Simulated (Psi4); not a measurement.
# C2H7N (dimethylamine): a chain of runs

We compute a single-point energy (r2SCAN-D4/def2-TZVPP), then the energy (wB97M-V/def2-TZVPP) of C2H7N (dimethylamine). 

The calculation is run with Psi4 1.11.

**Measured values to compare with.**

NIST CCCBDB quotes, for the gas: dipole moment 1.03 D.

The results are compared with them further down.

## 1. The system as given

C2H7N has 10 atoms, charge 0, and is taken as a singlet. SMILES: `CNC`.

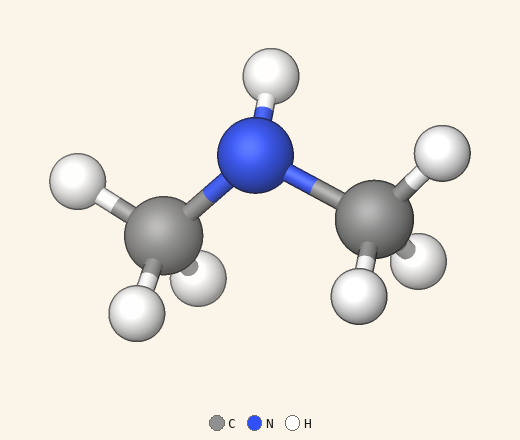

The structure, seen from a chosen angle (carbon grey, nitrogen blue, hydrogen white).

## 2. A single-point energy at r2SCAN-D4/def2-TZVPP (density fitting) (run 5)

File run.py:

```python
import psi4

psi4.set_memory('3300 MB')
psi4.set_num_threads(2)
psi4.set_output_file('output.dat', False)

geom = psi4.geometry("""
0 1
C
N 1 1.44436
C 2 1.444337 1 112.80397
H 1 1.091786 2 109.99061 3 -176.72869
H 1 1.094012 4 107.53514 2 119.12436
H 1 1.10388 4 108.29228 5 115.67295
H 2 1.01123 3 109.86443 1 -122.94056
H 3 1.094018 2 109.45843 7 171.73771
H 3 1.091791 8 107.53342 2 119.46491
H 3 1.10388 9 108.29188 8 -115.67012
units angstrom
symmetry c1
""")

psi4.set_options({
    'basis': 'def2-TZVPP',
    'scf_type': 'df',
    'dft_radial_points': 99,
    'dft_spherical_points': 590,
})

energy_value, wavefunction = psi4.energy("r2scan-d4", return_wfn=True)
print('E =', round(energy_value, 9))
```

Run with:

```
$ python run.py
```

output.dat:

```text
[...]
  Running in c1 symmetry.
[...]
  Nuclear repulsion =   84.523591585185045
[...]
  Multiplicity = 1
[...]
  Nalpha       = 13
  Nbeta        = 13
[...]
    Number of basis functions: 191
[...]
   @DF-RKS iter   1:  -134.65049308014019   -7.96589e-02   5.16623e-03 DIIS/ADIIS
[...]
   @DF-RKS iter   8:  -135.12992407798035   -2.78649e-07   4.66794e-07 DIIS
[...]
    Orbital Energies [Eh]
    ---------------------
    Doubly Occupied:
       1A    -14.144104     2A    -10.045243     3A    -10.045240
       4A     -0.867012     5A     -0.666074     6A     -0.593001
       7A     -0.458256     8A     -0.409234     9A     -0.406016
      10A     -0.352821    11A     -0.332720    12A     -0.330176
      13A     -0.191266
[...]
  @DF-RKS Final Energy:  -135.12992407798035
   => Energetics <=
    Nuclear Repulsion Energy =             84.5235915851850450
    One-Electron Energy =                -348.3408344903870102
    Two-Electron Energy =                 149.0136550475710919
    DFT Exchange-Correlation Energy =     -20.3252180771524422
    Empirical Dispersion Energy =          -0.0011181431970288
    VV10 Nonlocal Energy =                  0.0000000000000000
    Total Energy =                       -135.1299240779803483
[...]
 Multipole Moments:
 ------------------------------------------------------------------------------------
     Multipole            Electronic (a.u.)      Nuclear  (a.u.)        Total (a.u.)
 ------------------------------------------------------------------------------------
 L = 1.  Multiply by 2.5417464519 to convert [e a0] to [Debye]
 Dipole X            :         -0.2051082            0.5454342            0.3403260
 Dipole Y            :          1.1940453           -1.2739974           -0.0799521
 Dipole Z            :          0.7932374           -0.8463826           -0.0531452
 Magnitude           :                                                    0.3536079
[...]
```

Standard output:

```text
E = -135.129924078
```

Run time: 65 s. Hardware: 2 threads of Intel Xeon Platinum 8375C at 2.90GHz (Ice Lake), shared host; peak memory 2.5 GiB.

## 3. A single-point energy at wB97M-V/def2-TZVPP (density fitting) (run 8)

File calc.py:

```python
import psi4

psi4.set_memory(3300000000)
psi4.set_num_threads(2)
psi4.set_output_file('psi4.out', False)

molecule = psi4.geometry("""
0 1
C     -0.855010     0.397850    -0.759450
N     -0.463800    -0.181470     0.504480
C      0.940880    -0.513430     0.557260
H     -1.908290     0.683630    -0.728980
H     -0.738140    -0.346050    -1.553060
H     -0.263910     1.283750    -1.049850
H     -0.696040     0.450770     1.258750
H      1.155280    -1.306700    -0.164980
H      1.197830    -0.892670     1.548300
H      1.611500     0.332150     0.325280
units angstrom
symmetry c1
""")

options = {'basis': 'def2-TZVPP', 'reference': 'rks', 'scf_type': 'df', 'dft_radial_points': 99, 'dft_spherical_points': 590, 'dft_vv10_postscf': True}
psi4.set_options(options)

e_tot = psi4.energy('wb97m-v')
print(f'total energy {e_tot:.8f} hartree = {e_tot * 27.211386:.5f} eV')
```

Run with:

```
$ python calc.py
```

psi4.out:

```text
[...]
  Running in c1 symmetry.
[...]
  Nuclear repulsion =   84.523593147658360
[...]
  Multiplicity = 1
[...]
  Nalpha       = 13
  Nbeta        = 13
[...]
    Number of basis functions: 191
[...]
   @DF-RKS iter   1:  -135.01479144210174   -2.99303e-01   3.51241e-03 ADIIS/DIIS
[...]
   @DF-RKS iter   7:  -135.23842424266539   -6.62594e-07   8.44462e-07 DIIS
[...]
    Orbital Energies [Eh]
    ---------------------
    Doubly Occupied:
       1A    -14.487084     2A    -10.356349     3A    -10.356338
       4A     -1.028002     5A     -0.820745     6A     -0.744237
       7A     -0.599779     8A     -0.552268     9A     -0.541131
      10A     -0.487254    11A     -0.465111    12A     -0.461547
      13A     -0.324073
[...]
  @DF-RKS Final Energy:  -135.13585967750259
   => Energetics <=
    Nuclear Repulsion Energy =             84.5235931476583602
    One-Electron Energy =                -348.2483539557182439
    Two-Electron Energy =                 142.5626746407877192
    DFT Exchange-Correlation Energy =     -14.0761907431870306
    Empirical Dispersion Energy =           0.0000000000000000
    VV10 Nonlocal Energy =                  0.1024172329566095
    Total Energy =                       -135.1358596775025944
[...]
 Multipole Moments:
 ------------------------------------------------------------------------------------
     Multipole            Electronic (a.u.)      Nuclear  (a.u.)        Total (a.u.)
 ------------------------------------------------------------------------------------
 L = 1.  Multiply by 2.5417464519 to convert [e a0] to [Debye]
 Dipole X            :         -0.9328075            1.0800779            0.1472704
 Dipole Y            :         -0.3904586            0.7343769            0.3439183
 Dipole Z            :          1.0020228           -0.9649108            0.0371119
 Magnitude           :                                                    0.3759597
[...]
```

Standard output:

```text
total energy -135.13585968 hartree = -3677.23404 eV
```

Run time: 64 s. Hardware: 2 threads of Intel Xeon Platinum 8375C at 2.90GHz (Ice Lake), shared host; peak memory 2.2 GiB.

## 4. Results

| quantity | value |
| --- | --- |
| run 5, r2SCAN-D4/def2-TZVPP: total energy | -135.12992 Eh |
| run 5, r2SCAN-D4/def2-TZVPP: dipole moment | 0.90 D |
| run 5, r2SCAN-D4/def2-TZVPP: HOMO energy | -5.20 eV |
| run 5, r2SCAN-D4/def2-TZVPP: LUMO energy | 1.20 eV |
| run 5, r2SCAN-D4/def2-TZVPP: HOMO–LUMO gap | 6.40 eV |
| run 5, r2SCAN-D4/def2-TZVPP: dispersion energy | -2.94 kJ/mol |
| run 8, wB97M-V/def2-TZVPP: total energy | -135.13586 Eh |
| run 8, wB97M-V/def2-TZVPP: dipole moment | 0.96 D |
| run 8, wB97M-V/def2-TZVPP: HOMO energy | -8.82 eV |
| run 8, wB97M-V/def2-TZVPP: LUMO energy | 2.60 eV |
| run 8, wB97M-V/def2-TZVPP: HOMO–LUMO gap | 11.42 eV |

**Reading.** At wB97M-V/def2-TZVPP: The measured dipole moment is 1.03 D (NIST CCCBDB); the computed value is 0.07 D (7 %) too low.
